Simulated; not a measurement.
# Debugging a many-body input for GeSe (Pnma)

What is wrong with this input for GeSe (Pnma)?

Calculated with an electronic-structure code; G0W0 on PBE, plane waves, PAW.

The database entry behind the starting cell differs from later determinations by our own check (about 0.3 % short), so it need not match the best structure at ambient conditions.

**1. The structure**

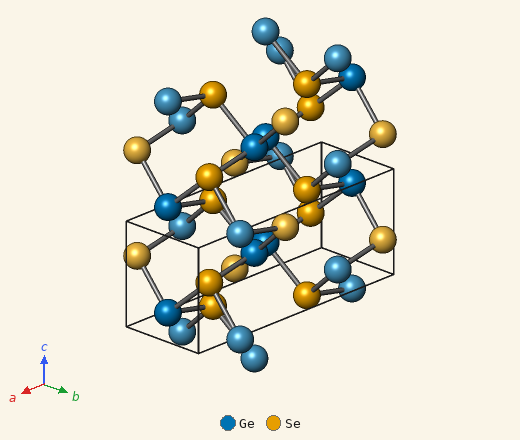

The starting structure, seen from a free direction (germanium blue, selenium orange). 1×1×2 cells are drawn. Some periodic images of atoms are drawn too.

The cell and positions come from the Crystallography Open Database and are kept as given unless a step says otherwise. The default PAW set here is soft_2. Its files were made with PBE.

**2. First try**

Contents of input.yaml:

```yaml
crystal:
  lattice:
    - [10.79, 0.0, 0.0]
    - [0.0, 3.82, 0.0]
    - [0.0, 0.0, 4.38]
  atoms:
    - { symbol: Ge, position: [0.121, 0.75, 0.894] }
    - { symbol: Ge, position: [0.621, 0.75, 0.606] }
    - { symbol: Ge, position: [0.379, 0.25, 0.394] }
    - { symbol: Ge, position: [0.879, 0.25, 0.106] }
    - { symbol: Se, position: [0.852, 0.75, 0.497] }
    - { symbol: Se, position: [0.352, 0.75, 0.003] }
    - { symbol: Se, position: [0.648, 0.25, 0.997] }
    - { symbol: Se, position: [0.148, 0.25, 0.503] }
kpoints:
  mp_grid: { grid: [2, 4, 4] }
hamiltonian:
  xc: pbe
scf:
  occupations: { method: fixed }
  max_iter: 60
gw:
  n_empty_bands: 190
  ecut_chi: 60
  qp_bands: [v2, c2]
  qp_kpoints: band_edges
  screening: { model: contour_deformation }
total_charge: 1
```

On the command line:

```
dft run input.yaml --threads 3 --pin off --max-ram 92160MiB --backend cuda --events-out ev --progress --plain --runs-dir out --devices 1 --max-vram 13GiB  # rebuilt from the run's record
```

Numbers of over 12 decimals in the logs are rounded to 6 here.

What it wrote:

```text
Error: inconsistent input (scf.occupations.method, magnetization): a σ = 0 step fill (method: fixed, or a smearing width below the step floor) cannot realise an odd electron count (119) — the per-k integer fill puts the same N_el/2 bands in each spin channel; use a smearing method with a finite width, such as fermi_dirac
```

It took 0.08 s on 3 threads of AMD EPYC 7R13 (Zen 3), shared host; peak memory 0.09 GiB.

Q: What is the fault?

The input was rejected at the start.

The program's message: “Error: inconsistent input (scf.occupations.method, magnetization): a σ = 0 step fill (method: fixed, or a smearing width below the step floor) cannot realise an odd electron count (119) — the per-k in …”

The fault: a charged cell. Adding or removing electrons leaves a partly filled band.

**3. A better input**

G0W0 replaces the xc potential by the self-energy, built once from these orbitals. Only a window of levels is corrected, while the sums run over the empty bands that the input names.

Changes to input.yaml since step 2:

```diff
@@ -20,6 +20,5 @@
   occupations: { method: fixed }
-  max_iter: 60
 gw:
-  n_empty_bands: 190
-  ecut_chi: 60
+  n_empty_bands: 176
+  ecut_chi: 57
   qp_bands: [v2, c2]
@@ -27,2 +26 @@
   screening: { model: contour_deformation }
-total_charge: 1
```

What it wrote:

```text
GPUs: using 1 of 1 available (devices: 1).
[...]
device memory: the entry about to start is reckoned to put 3.3 GiB on a device that reports 46.3 GiB free (of which the cap on the GPU budget leaves the run 13.0 GiB)
GPU FFT provider: cuFFT
GPU libraries: cuBLAS 13.8.2, cuFFT 12.4.0, cuSOLVER 12.3.4
Crystal: 8 atoms, lattice volume = 180.534 Å³
Basis set: ecut = 420 eV, 3547 PW (Γ)
Bands: 72, of which v1, the nominal top of the filled ones, is band 60 counted from 1 (59 counted from 0)
Symmetry: 8 space group operations
[...]
k-points: 18 of 32
[...]
GPU buffer pool allocated for 60750 grid points (all kernels)
GPU transforms: local potential and band sums: pruned to the plane-wave sphere, on 75×25×30
[...]
SCF iter   1: F=—  HF=-39057.960856 eV  |F-HF|=—  |Δ(HF+E_count)|=         —  Δρ=1.20e-3  dr2=2.92e-3  ethr=1.77e-3  ⟨swp⟩=4.7  Hψ=3907  notcnv=0  defer=169
[...]
0    59      8.0614   -16.3148     1.8551   -14.3697  0.7478     7.9713     7.9715  root
     0    60      8.7937   -16.4935     1.4296   -15.0888  0.7578     8.8187     8.8187  root
     0    61      9.5286    -8.6635    -3.1842   -12.1042  0.7732     9.7860     9.7851  root
     0    62     11.5444    -7.9055    -3.7847   -11.9070  0.7646    11.7621    11.7612  root
     1    59      8.5459   -16.6621     1.5019   -15.1857  0.7565     8.5713     8.5713  root
     1    60      8.6624   -16.4026     1.3182   -15.1380  0.7575     8.7158     8.7159  root
     1    61      9.9320    -8.7047    -3.3137   -12.3092  0.7716    10.2241    10.2228  root
     1    62     10.4118    -9.4416    -3.3490   -13.1510  0.7717    10.7742    10.7722  root
[...]
15    59      7.2763   -15.5597     1.6935   -13.7629  0.7438     7.1727     7.1730  root
    15    60      7.2763   -15.5597     1.6935   -13.7629  0.7438     7.1727     7.1730  root
    15    61     10.3731    -9.3487    -3.3234   -12.9991  0.7695    10.7018    10.7001  root
    15    62     10.3731    -9.3487    -3.3234   -12.9991  0.7695    10.7018    10.7001  root
[key lines of the parts left out:]
SCF converged after 6 iterations
Free energy (F): -39057.959961 eV
Fermi energy:    8.793721 eV
```

The job ended after 26 s (1 × NVIDIA H100 80GB HBM3 (shared by 6 runs) with 3 threads; peak memory 1.5 GiB; 26 s of CPU time).

Numbers from this step:

- bands summed: 236
- RPA ε∞ on this mesh (eigenvalues): 13.22, 14.19, 21.66
- plane waves in the screening matrix: 189
- q-points in the mesh: 32
- G0W0 gap on the mesh: 0.9664 eV
- k of the valence top: 0, 0, 0
- k of the conduction bottom: 0, 0, 0
- starting gap on the mesh: 0.7349 eV
- Z at the valence top: 0.7578
- Z at the conduction bottom: 0.7732
- least direct G0W0 gap on the computed points: 0.9664 eV

The gap on the mesh goes from 0.73 eV to 0.97 eV, a correction of +0.23 eV. Between the two edge states, bare exchange in place of the xc potential would open the gap by 4.85 eV, and correlation takes back 4.61 eV.

**4. What came out**

```yaml
first_try: refused after 0.08 s
better_run: G0W0 gap on the mesh 0.97 eV (2×4×4 mesh, 176 empty bands, screening to 57 eV)
```

The second run differs in: empty bands, screening cutoff (eV), cell charge and iteration cap. Bands and cutoff are finite, so the gap is not at the basis limit. The miss can reach some tenths of an eV and take either sign; the mesh is an error of its own. The 2×4×4 mesh is coarse for this cell (its supercell is 15 Å along the shortest edge). The RPA ε∞ on it, from the PBE start, is 13.22, 14.19 and 21.66; such meshes misread the long-range screening, most where the gap is narrow. The many-body steps are scalar-relativistic: spin-orbit coupling is not in them.

[Paths, hosts, dates, memory and timing lines, banners, echoed tables and standing remarks are left out of the program output.]

[Logs are printed without paths, hosts, clocks, repeated set-up lines and the standing remarks that a program may print on its own settings, such as how far it seeks lower states.]

[Runs of the session that timed out or met a known fault of the program may be left out.]

[Cells called generated may have been cut or substituted from an entry of the Crystallography Open Database or the Materials Project.]

[Hosts, paths, dates, database ids (printed as entryN), source tags and the programs' standing remarks are cut or masked in the printed files.]
